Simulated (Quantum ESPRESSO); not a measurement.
# How the atoms sit in Cr₂CGe

Cr₂CGe (space group P6₃/mmc, No. 194), with a = 2.897 Å and c = 11.894 Å. Cell and atoms were relaxed with PBEsol in Quantum ESPRESSO.

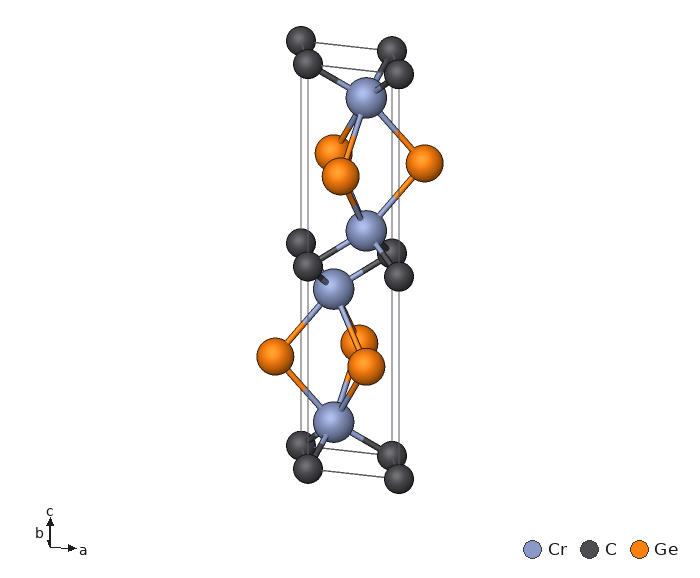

The frame is the conventional cell. Atoms beyond the cell are drawn where they complete the neighbours of those inside.

Around each Cr lie three C and three Ge, three at 1.96 Å and three at 2.57 Å. Each C is bound to six Cr. Each Ge is bound to six Cr. The bonds link all atoms into one three-dimensional net.

The conventional cell holds 2 formula units in 86.4 Å³, which makes a density of 7.25 g/cm³. The run says nothing on whether this crystal structure is the stable one.

Measured cost: 11 min on 8 MPI ranks of Arm Neoverse V1, shared host (Quantum ESPRESSO's pw.x, cell relaxation, PBEsol, spin-polarised, Cr2GeC, 8 atoms, k-mesh 12×12×4, cutoff 612.3 eV).

[This study's Quantum ESPRESSO runs used version 7.5.]
